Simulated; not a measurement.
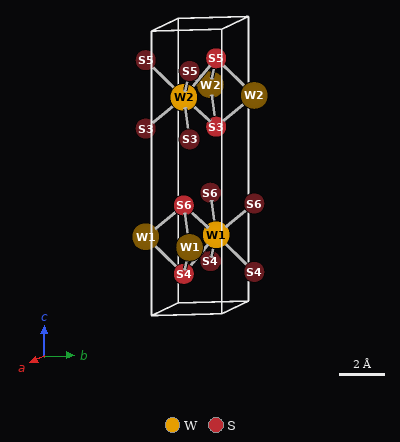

The starting structure (ball-and-stick view of the cell of the calculation, seen slightly off an axis; neighbours outside the cell are drawn fainter; atoms are numbered from 1 in the order of the input).

# Geometry relaxation, with input and output: WS2 (part 1 of 3)

System: WS2 (P6₃/mmc, 6 atoms in the cell).
Method: DFT PBE, scalar-relativistic, plane waves, PAW, no spin polarisation.

The structure derives from a Materials Project entry. Figures and captions count atoms from 1; the log counts them from 0 in places.

Input file
```yaml
crystal:
  lattice:
    - [3.18422289, 0.0, 0.0]
    - [-1.59211145, 2.75761792, 0.0]
    - [0.0, 0.0, 12.97828236]
  atoms:
    - { symbol: W, position: [0.33333333, 0.66666667, 0.25] }
    - { symbol: W, position: [0.66666667, 0.33333333, 0.75] }
    - { symbol: S, position: [0.33333333, 0.66666667, 0.62980494] }
    - { symbol: S, position: [0.66666667, 0.33333333, 0.12980494] }
    - { symbol: S, position: [0.33333333, 0.66666667, 0.87019506] }
    - { symbol: S, position: [0.66666667, 0.33333333, 0.37019506] }
basis:
  ecutwfc: 420
kpoints:
  mp_grid: { grid: [12, 12, 2] }
hamiltonian:
  xc: pbe
scf:
  occupations: { method: gaussian, width: 0.02 }
output:
  forces: true
  stress: true
  eigenvalues: true
  write_density: true
  write_potential: true
  elf: true
  volumetric_format: npy
relax:
  adjacent_minimum: "off"
  f_tol: 0.005
  max_steps: 80
  cell: { stress_tol: 0.05 }
```

Run on 8 threads of Intel Xeon (Sapphire Rapids), 32 GiB of memory available, shared host.

Command:
```bash
dft run input.yaml --threads 8 --pin off --max-ram 20480MiB --backend cpu --events-out ev --progress --plain --runs-dir out
```

What the program printed
```
Engine: dft, x86_64-unknown-linux-gnu
Pseudopotentials: kind: paw
Pseudopotential: W, paw, valence charge 14, recommended cutoff 420 eV (normal), W.paw
Pseudopotential: S, paw, valence charge 6, recommended cutoff 420 eV (normal), S.paw
Functional definition: PBE
  parameter kappa = 0.804
  parameter beta = 0.06672455060314922
  exchange = pbe_x(kappa = kappa, mu = beta*pi^2/3)
  correlation = pbe_c(beta = beta)
Crystal: 6 atoms, lattice volume = 113.961 Å³
Basis set: ecut = 420 eV, 2263 PW (Γ), exchange–correlation on 48×48×180 points (8 copies of the dense FFT grid, shifted against one another)
Bands: 32, of which v1, the nominal top of the filled ones, is band 26 counted from 1 (25 counted from 0)
Symmetry: 24 space group operations
Space group: P63/mmc (ITA 194), of the structure as read, at distance tolerance 4.8e-5 Å
k-points: 38 of 288
Non-local potential: W, projectors of the file, l = 0: 3, l = 1: 2, l = 2: 2, l = 3: 1
Non-local potential: S, projectors of the file, l = 0: 2, l = 1: 2, l = 2: 2
PAW form: soft (Blöchl's): semilocal exchange-correlation on the pseudo side does not see the compensation charge
PAW one-centre angular grid: W, 590 points (default); XC on 64 Gauss nodes
PAW one-centre angular grid: S, 110 points (default); XC on 64 Gauss nodes
Initial density: superposition of atomic densities (neutral atoms: chi_scale 0, normalization atom), corrected by the library's trained network
Initial wavefunctions: pseudopotential atomic-orbital guess
Functional: x = pbe(κ = 0.804, μ = 0.2195149727645171), c = pbe(β = 0.06672455060314922)
SCF iter   1: F=—  HF=-24382.835803 eV  |F-HF|=—  |Δ(HF+E_count)|=         —  Δρ=5.23e-3  dr2=2.90e-2  ethr=1.77e-3  ⟨swp⟩=6.6  Hψ=5728  notcnv=0
preconditioner: auto → Resta (q_TF=auto, 2.394 Å⁻¹)  ε∞=7.3  [insulator: Δε(μ)=1.214 eV  Ē_g=8.347 eV  σ=0.020 eV  W_gap=1.00  n_scr=26 (ndim 8)  ℏωp=20.9 eV  f_vac=0.046  D(μ)=0.00/eV (n_scr^D=0)  ε∞_Penn≈7.3]
SCF iter   2: F=—  HF=-24382.838754 eV  |F-HF|=—  |Δ(HF+E_count)|=   2.95e-3  Δρ=2.68e-3  dr2=2.51e-3  ethr=5.59e-5  ⟨swp⟩=2.6  Hψ=2118  notcnv=0  defer=56
SCF iter   3: F=—  HF=-24382.842345 eV  |F-HF|=—  |Δ(HF+E_count)|=   3.59e-3  Δρ=1.30e-3  dr2=6.67e-4  ethr=4.83e-6  ⟨swp⟩=2.3  Hψ=1835  notcnv=0  defer=56
SCF iter   4: F=—  HF=-24382.843644 eV  |F-HF|=—  |Δ(HF+E_count)|=   1.30e-3  Δρ=8.83e-5  dr2=7.62e-6  ethr=1.28e-6  ⟨swp⟩=2.0  Hψ=1930  notcnv=0  defer=56
SCF iter   5: F=—  HF=-24382.843589 eV  |F-HF|=—  |Δ(HF+E_count)|=   5.57e-5  Δρ=1.94e-5  dr2=1.42e-6  ethr=1.47e-8  ⟨swp⟩=2.1  Hψ=2009  notcnv=0  defer=56
SCF iter   6: F=—  HF=-24382.843589 eV  |F-HF|=—  |Δ(HF+E_count)|=   6.05e-7  Δρ=8.19e-6  dr2=1.92e-7  ethr=2.72e-9  ⟨swp⟩=2.0  Hψ=1665  notcnv=0  defer=56
SCF iter   7: F=-24382.843590 eV  HF=-24382.843590 eV  |F-HF|=3.91e-9  |Δ(HF+E_count)|=   2.16e-7  Δρ=2.21e-6  dr2=5.59e-9  ethr=1.92e-10  ⟨swp⟩=14.1  Hψ=9325  notcnv=0
SCF 1 converged in 7 iterations: F = -24382.843590 eV  dr2 = 5.59e-9
  greatest PAW one-centre occupation: 1.000 electrons in one spin orbital (limit 2), on the W atom at site 1 (counted from 0), in its partial waves of l = 0
relax step   1: F+E_penalty+E_count = -24382.84358951 eV  Δ(F+E_penalty+E_count) = +0.000e0 eV  max|allowed force component| = 2.022e-1 eV/Å  Δτ_max = 0.0000 Å  P = +1.761 GPa  Ω = 113.961 Å³  (7 SCF iters, dr2 threshold 1.00e-7 eV, accepted)
Crystal: 6 atoms, lattice volume = 118.149 Å³
Basis set: ecut = 420 eV, 2325 PW (Γ), exchange–correlation on 48×48×180 points (8 copies of the dense FFT grid, shifted against one another)
Initial density: handed on by an earlier stage of this run
Initial wavefunctions: those handed on with the density
iter 1 solved again at ethr=2.44e-5 eV; its pass at ethr=3.10e-3 eV (dr2=1.27e-2 eV) is discarded
SCF iter   1: F=—  HF=-24382.867891 eV  |F-HF|=—  |Δ(HF+E_count)|=         —  Δρ=3.23e-3  dr2=1.18e-2  ethr=2.44e-5  ⟨swp⟩=2.2  Hψ=7201  notcnv=0
preconditioner: auto → Resta (q_TF=auto, 2.380 Å⁻¹)  ε∞=7.1  [insulator: Δε(μ)=1.349 eV  Ē_g=8.294 eV  σ=0.020 eV  W_gap=1.00  n_scr=28 (ndim 8)  ℏωp=20.5 eV  f_vac=0.093  D(μ)=0.00/eV (n_scr^D=0)  ε∞_Penn≈7.1]
SCF iter   2: F=—  HF=-24382.866142 eV  |F-HF|=—  |Δ(HF+E_count)|=   1.75e-3  Δρ=1.80e-3  dr2=3.66e-3  ethr=2.26e-5  ⟨swp⟩=1.2  Hψ=1321  notcnv=0
SCF iter   3: F=—  HF=-24382.865816 eV  |F-HF|=—  |Δ(HF+E_count)|=   3.26e-4  Δρ=3.41e-4  dr2=3.19e-4  ethr=7.04e-6  ⟨swp⟩=2.0  Hψ=1788  notcnv=0
SCF iter   4: F=—  HF=-24382.865970 eV  |F-HF|=—  |Δ(HF+E_count)|=   1.54e-4  Δρ=2.06e-4  dr2=9.52e-5  ethr=6.13e-7  ⟨swp⟩=2.1  Hψ=1708  notcnv=0
SCF iter   5: F=—  HF=-24382.866003 eV  |F-HF|=—  |Δ(HF+E_count)|=   3.29e-5  Δρ=6.10e-5  dr2=1.01e-5  ethr=1.83e-7  ⟨swp⟩=2.0  Hψ=1795  notcnv=0
SCF iter   6: F=-24382.866009 eV  HF=-24382.866009 eV  |F-HF|=7.07e-7  |Δ(HF+E_count)|=   5.57e-6  Δρ=1.83e-5  dr2=4.89e-7  ethr=1.15e-9  ⟨swp⟩=9.9  Hψ=10164  notcnv=0
SCF 2 converged in 6 iterations: F = -24382.866009 eV  dr2 = 4.89e-7
relax step   2: F+E_penalty+E_count = -24382.86600926 eV  Δ(F+E_penalty+E_count) = -2.242e-2 eV  max|allowed force component| = 4.693e-2 eV/Å  Δτ_max = 0.0374 Å  P = -0.163 GPa  Ω = 118.149 Å³  energy of the carried Pulay correction = -6.748e-4 eV  (6 SCF iters, dr2 threshold 6.00e-7 eV, accepted)
Crystal: 6 atoms, lattice volume = 120.888 Å³
Basis set: ecut = 420 eV, 2385 PW (Γ), exchange–correlation on 48×48×180 points (8 copies of the dense FFT grid, shifted against one another)
iter 1 solved again at ethr=1.46e-5 eV; its pass at ethr=3.10e-3 eV (dr2=7.57e-3 eV) is discarded
SCF iter   1: F=—  HF=-24382.875029 eV  |F-HF|=—  |Δ(HF+E_count)|=         —  Δρ=2.95e-3  dr2=7.42e-3  ethr=1.46e-5  ⟨swp⟩=2.2  Hψ=7403  notcnv=0
preconditioner: auto → Resta (q_TF=auto, 2.370 Å⁻¹)  ε∞=7.0  [insulator: Δε(μ)=1.454 eV  Ē_g=8.295 eV  σ=0.020 eV  W_gap=1.00  n_scr=28 (ndim 8)  ℏωp=20.3 eV  f_vac=0.120  D(μ)=0.00/eV (n_scr^D=0)  ε∞_Penn≈7.0]
SCF iter   2: F=—  HF=-24382.873996 eV  |F-HF|=—  |Δ(HF+E_count)|=   1.03e-3  Δρ=1.55e-3  dr2=2.21e-3  ethr=1.43e-5  ⟨swp⟩=1.8  Hψ=1420  notcnv=0
SCF iter   3: F=—  HF=-24382.873899 eV  |F-HF|=—  |Δ(HF+E_count)|=   9.67e-5  Δρ=5.20e-4  dr2=4.93e-4  ethr=4.26e-6  ⟨swp⟩=2.0  Hψ=1661  notcnv=0
SCF iter   4: F=—  HF=-24382.873909 eV  |F-HF|=—  |Δ(HF+E_count)|=   1.01e-5  Δρ=1.59e-4  dr2=6.64e-5  ethr=9.49e-7  ⟨swp⟩=2.2  Hψ=1694  notcnv=0
SCF iter   5: F=—  HF=-24382.873914 eV  |F-HF|=—  |Δ(HF+E_count)|=   5.08e-6  Δρ=3.58e-5  dr2=4.91e-6  ethr=1.28e-7  ⟨swp⟩=2.0  Hψ=1756  notcnv=0
SCF iter   6: F=—  HF=-24382.873920 eV  |F-HF|=—  |Δ(HF+E_count)|=   5.73e-6  Δρ=1.31e-5  dr2=2.95e-7  ethr=9.44e-9  ⟨swp⟩=2.0  Hψ=1887  notcnv=0
SCF iter   7: F=-24382.873920 eV  HF=-24382.873920 eV  |F-HF|=1.79e-8  |Δ(HF+E_count)|=   1.93e-7  Δρ=2.32e-6  dr2=9.28e-9  ethr=5.23e-10  ⟨swp⟩=10.9  Hψ=9093  notcnv=0
SCF 3 converged in 7 iterations: F = -24382.873920 eV  dr2 = 9.28e-9
relax step   3: F+E_penalty+E_count = -24382.87392013 eV  Δ(F+E_penalty+E_count) = -7.911e-3 eV  max|allowed force component| = 1.607e-2 eV/Å  Δτ_max = 0.0376 Å  P = +0.051 GPa  Ω = 120.888 Å³  energy of the carried Pulay correction = -1.103e-3 eV  (7 SCF iters, dr2 threshold 2.72e-7 eV, accepted)
Crystal: 6 atoms, lattice volume = 125.068 Å³
Basis set: ecut = 420 eV, 2471 PW (Γ), exchange–correlation on 48×48×180 points (8 copies of the dense FFT grid, shifted against one another)
iter 1 solved again at ethr=2.99e-5 eV; its pass at ethr=3.10e-3 eV (dr2=1.55e-2 eV) is discarded
SCF iter   1: F=—  HF=-24382.879382 eV  |F-HF|=—  |Δ(HF+E_count)|=         —  Δρ=4.04e-3  dr2=1.50e-2  ethr=2.99e-5  ⟨swp⟩=2.4  Hψ=7356  notcnv=0
preconditioner: auto → Resta (q_TF=auto, 2.357 Å⁻¹)  ε∞=6.8  [insulator: Δε(μ)=1.477 eV  Ē_g=8.298 eV  σ=0.020 eV  W_gap=1.00  n_scr=28 (ndim 8)  ℏωp=19.9 eV  f_vac=0.152  D(μ)=0.00/eV (n_scr^D=0)  ε∞_Penn≈6.8]
SCF iter   2: F=—  HF=-24382.877080 eV  |F-HF|=—  |Δ(HF+E_count)|=   2.30e-3  Δρ=2.13e-3  dr2=4.96e-3  ethr=2.89e-5  ⟨swp⟩=1.9  Hψ=1578  notcnv=0
SCF iter   3: F=—  HF=-24382.876669 eV  |F-HF|=—  |Δ(HF+E_count)|=   4.11e-4  Δρ=6.95e-4  dr2=1.08e-3  ethr=9.54e-6  ⟨swp⟩=2.0  Hψ=1728  notcnv=0
SCF iter   4: F=—  HF=-24382.876607 eV  |F-HF|=—  |Δ(HF+E_count)|=   6.20e-5  Δρ=2.28e-4  dr2=1.71e-4  ethr=2.08e-6  ⟨swp⟩=2.2  Hψ=1674  notcnv=0
SCF iter   5: F=—  HF=-24382.876666 eV  |F-HF|=—  |Δ(HF+E_count)|=   5.92e-5  Δρ=5.70e-5  dr2=1.38e-5  ethr=3.29e-7  ⟨swp⟩=2.0  Hψ=1668  notcnv=0
SCF iter   6: F=—  HF=-24382.876649 eV  |F-HF|=—  |Δ(HF+E_count)|=   1.69e-5  Δρ=1.47e-5  dr2=4.21e-7  ethr=2.66e-8  ⟨swp⟩=2.1  Hψ=1836  notcnv=0
SCF iter   7: F=-24382.876650 eV  HF=-24382.876650 eV  |F-HF|=4.64e-8  |Δ(HF+E_count)|=   7.98e-7  Δρ=3.34e-6  dr2=2.15e-8  ethr=1.50e-10  ⟨swp⟩=11.8  Hψ=9630  notcnv=0
SCF 4 converged in 7 iterations: F = -24382.876650 eV  dr2 = 2.15e-8
relax step   4: F+E_penalty+E_count = -24382.87664963 eV  Δ(F+E_penalty+E_count) = -2.730e-3 eV  max|allowed force component| = 9.904e-2 eV/Å  Δτ_max = 0.0523 Å  P = +0.267 GPa  Ω = 125.068 Å³  energy of the carried Pulay correction = -1.738e-3 eV  (7 SCF iters, dr2 threshold 7.82e-8 eV, accepted)
Crystal: 6 atoms, lattice volume = 125.809 Å³
Basis set: ecut = 420 eV, 2459 PW (Γ), exchange–correlation on 48×48×180 points (8 copies of the dense FFT grid, shifted against one another)
iter 1 solved again at ethr=2.63e-6 eV; its pass at ethr=3.10e-3 eV (dr2=1.37e-3 eV) is discarded
SCF iter   1: F=—  HF=-24382.878065 eV  |F-HF|=—  |Δ(HF+E_count)|=         —  Δρ=1.11e-3  dr2=1.53e-3  ethr=2.63e-6  ⟨swp⟩=2.2  Hψ=7520  notcnv=0
preconditioner: auto → Resta (q_TF=auto, 2.355 Å⁻¹)  ε∞=6.7  [insulator: Δε(μ)=1.589 eV  Ē_g=8.315 eV  σ=0.020 eV  W_gap=1.00  n_scr=28 (ndim 8)  ℏωp=19.9 eV  f_vac=0.158  D(μ)=0.00/eV (n_scr^D=0)  ε∞_Penn≈6.7]
SCF iter   2: F=—  HF=-24382.877879 eV  |F-HF|=—  |Δ(HF+E_count)|=   1.86e-4  Δρ=5.64e-4  dr2=2.50e-4  ethr=2.63e-6  ⟨swp⟩=2.6  Hψ=1711  notcnv=0
SCF iter   3: F=—  HF=-24382.877752 eV  |F-HF|=—  |Δ(HF+E_count)|=   1.27e-4  Δρ=2.50e-4  dr2=6.44e-5  ethr=4.80e-7  ⟨swp⟩=2.5  Hψ=1794  notcnv=0
SCF iter   4: F=—  HF=-24382.877759 eV  |F-HF|=—  |Δ(HF+E_count)|=   7.56e-6  Δρ=3.82e-5  dr2=4.13e-6  ethr=1.24e-7  ⟨swp⟩=2.4  Hψ=1867  notcnv=0
SCF iter   5: F=-24382.877763 eV  HF=-24382.877763 eV  |F-HF|=1.32e-7  |Δ(HF+E_count)|=   3.31e-6  Δρ=9.99e-6  dr2=4.73e-7  ethr=1.15e-9  ⟨swp⟩=13.1  Hψ=10348  notcnv=0
SCF 5 converged in 5 iterations: F = -24382.877763 eV  dr2 = 4.73e-7
relax step   5: F+E_penalty+E_count = -24382.87776272 eV  Δ(F+E_penalty+E_count) = -1.113e-3 eV  max|allowed force component| = 2.518e-2 eV/Å  Δτ_max = 0.0105 Å  P = +0.406 GPa  Ω = 125.809 Å³  energy of the carried Pulay correction = -1.848e-3 eV  (5 SCF iters, dr2 threshold 6.00e-7 eV, accepted)
Crystal: 6 atoms, lattice volume = 126.547 Å³
Basis set: ecut = 420 eV, 2461 PW (Γ), exchange–correlation on 48×48×180 points (8 copies of the dense FFT grid, shifted against one another)
iter 1 solved again at ethr=1.38e-6 eV; its pass at ethr=3.10e-3 eV (dr2=7.19e-4 eV) is discarded
SCF iter   1: F=—  HF=-24382.878577 eV  |F-HF|=—  |Δ(HF+E_count)|=         —  Δρ=3.92e-4  dr2=6.43e-4  ethr=1.38e-6  ⟨swp⟩=2.0  Hψ=6274  notcnv=0
preconditioner: auto → Resta (q_TF=auto, 2.352 Å⁻¹)  ε∞=6.7  [insulator: Δε(μ)=1.572 eV  Ē_g=8.303 eV  σ=0.020 eV  W_gap=1.00  n_scr=28 (ndim 8)  ℏωp=19.8 eV  f_vac=0.160  D(μ)=0.00/eV (n_scr^D=0)  ε∞_Penn≈6.7]
SCF iter   2: F=—  HF=-24382.878478 eV  |F-HF|=—  |Δ(HF+E_count)|=   9.96e-5  Δρ=2.24e-4  dr2=1.09e-4  ethr=1.24e-6  ⟨swp⟩=2.3  Hψ=1558  notcnv=0
SCF iter   3: F=—  HF=-24382.878314 eV  |F-HF|=—  |Δ(HF+E_count)|=   1.63e-4  Δρ=8.32e-5  dr2=3.64e-5  ethr=2.09e-7  ⟨swp⟩=2.2  Hψ=1759  notcnv=0
SCF iter   4: F=—  HF=-24382.878311 eV  |F-HF|=—  |Δ(HF+E_count)|=   3.67e-6  Δρ=3.55e-5  dr2=3.72e-6  ethr=6.99e-8  ⟨swp⟩=2.0  Hψ=1599  notcnv=0
SCF iter   5: F=-24382.878312 eV  HF=-24382.878312 eV  |F-HF|=2.24e-7  |Δ(HF+E_count)|=   1.11e-6  Δρ=9.90e-6  dr2=1.68e-7  ethr=1.15e-9  ⟨swp⟩=9.3  Hψ=9824  notcnv=0
SCF 6 converged in 5 iterations: F = -24382.878312 eV  dr2 = 1.68e-7
relax step   6: F+E_penalty+E_count = -24382.87831202 eV  Δ(F+E_penalty+E_count) = -5.493e-4 eV  max|allowed force component| = 1.532e-3 eV/Å  Δτ_max = 0.0039 Å  P = -0.009 GPa  Ω = 126.547 Å³  energy of the carried Pulay correction = -1.957e-3 eV  (5 SCF iters, dr2 threshold 6.00e-7 eV, accepted)
Basis set: ecut = 420 eV, 2461 PW (Γ), exchange–correlation on 48×48×200 points (8 copies of the dense FFT grid, shifted against one another)
Initial wavefunctions: pseudopotential atomic-orbital guess (no wavefunctions were taken with the density)
iter 1 solved again at ethr=3.81e-7 eV; its pass at ethr=3.10e-3 eV (dr2=1.98e-4 eV) is discarded
SCF iter   1: F=—  HF=-24382.881284 eV  |F-HF|=—  |Δ(HF+E_count)|=         —  Δρ=2.08e-4  dr2=3.99e-6  ethr=3.81e-7  ⟨swp⟩=4.0  Hψ=9277  notcnv=0
preconditioner: auto → Resta (q_TF=auto, 2.352 Å⁻¹)  ε∞=6.7  [insulator: Δε(μ)=1.566 eV  Ē_g=8.301 eV  σ=0.020 eV  W_gap=1.00  n_scr=28 (ndim 8)  ℏωp=19.8 eV  f_vac=0.158  D(μ)=0.00/eV (n_scr^D=0)  ε∞_Penn≈6.7]
SCF iter   2: F=—  HF=-24382.881784 eV  |F-HF|=—  |Δ(HF+E_count)|=   5.00e-4  Δρ=1.08e-4  dr2=1.13e-6  ethr=7.67e-9  ⟨swp⟩=2.1  Hψ=1877  notcnv=0
SCF iter   3: F=—  HF=-24382.881909 eV  |F-HF|=—  |Δ(HF+E_count)|=   1.25e-4  Δρ=4.09e-6  dr2=2.87e-8  ethr=2.17e-9  ⟨swp⟩=2.1  Hψ=2197  notcnv=0
SCF iter   4: F=—  HF=-24382.881909 eV  |F-HF|=—  |Δ(HF+E_count)|=   4.93e-8  Δρ=2.21e-6  dr2=1.40e-8  ethr=5.51e-11  ⟨swp⟩=2.0  Hψ=1807  notcnv=0
SCF iter   5: F=—  HF=-24382.881909 eV  |F-HF|=—  |Δ(HF+E_count)|=   2.09e-9  Δρ=9.11e-7  dr2=1.94e-9  ethr=2.69e-11  ⟨swp⟩=2.2  Hψ=1705  notcnv=0
SCF iter   6: F=—  HF=-24382.881909 eV  |F-HF|=—  |Δ(HF+E_count)|=   2.06e-9  Δρ=2.55e-7  dr2=1.77e-10  ethr=3.74e-12  ⟨swp⟩=2.1  Hψ=1790  notcnv=0
SCF iter   7: F=-24382.881909 eV  HF=-24382.881909 eV  |F-HF|=3.64e-12  |Δ(HF+E_count)|=  1.46e-10  Δρ=7.09e-8  dr2=6.72e-12  ethr=1.00e-12  ⟨swp⟩=7.2  Hψ=6286  notcnv=0
SCF 7 converged in 7 iterations: F = -24382.881909 eV  dr2 = 6.72e-12
```

Time and hardware: the PBE cell relaxation behind this (6 atoms in its input) took 12 s on 8 threads of Intel Xeon Platinum 8488C (Sapphire Rapids). The machine was shared with other jobs. The program was a development build.
